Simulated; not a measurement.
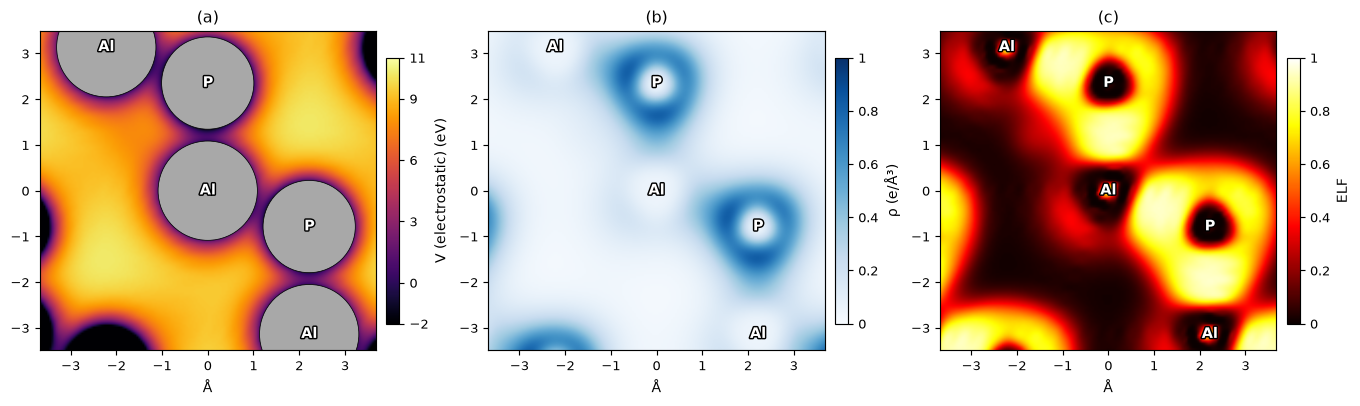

*Al$_{6}$P$_{6}$H (cell charge +1, with a compensating background) (cell with a defect). (a) electrostatic potential (local pseudopotential plus Hartree) felt by an electron; (b) valence charge density (pseudo); (c) ELF on the (010) plane of the calculation cell. Grey discs cover the atomic cores in the potential map.*

Not relaxed (largest force 0.6 eV/Å); PAW files of the earlier set (soft_1).

Computed with DFT LDA, scalar-relativistic, plane waves, PAW.

```
Al P H
1.0
    -5.43390   -2.71695   -2.71695
    -2.71695   -5.43390    2.71695
    -5.43390    2.71695    2.71695
Al P H
6 6 1
Direct
  0.66667 0.66667 0.00000
  0.33333 0.33333 0.00000
  0.00000 0.00000 0.00000
  0.83333 0.33333 0.50000
  0.50000 0.00000 0.50000
  0.16667 0.66667 0.50000
  0.54167 0.66667 0.37500
  0.20833 0.33333 0.37500
  0.87500 0.00000 0.37500
  0.70833 0.33333 0.87500
  0.37500 0.00000 0.87500
  0.04167 0.66667 0.87500
  0.93750 0.50000 0.68750
```

Q: Interpret the plot.

A:
- Atoms in the plane: Al and P.
- Al–P (2.35 Å): the density is about 0.5 e/Å³ at the midpoint; the ELF peaks at about 0.95 between the atoms; a covalent bond.
- Between the atoms the lowest density in this plane is 0.02 e/Å³.
- Outside the cores the potential energy rises away from the atoms and is highest about 2.3 Å from the nearest atoms; its zero is arbitrary.

The LDA single point behind this (13 atoms in its input) needed 16 s of wall time on 4 threads of Arm Neoverse N1, with a peak memory of 0.61 GiB. The command was `dft run input.yaml --threads 4 --pin off --max-ram 8192MiB --backend cpu --events-out ev --progress --plain --runs-dir out`. The host was shared, and the program was a development build.
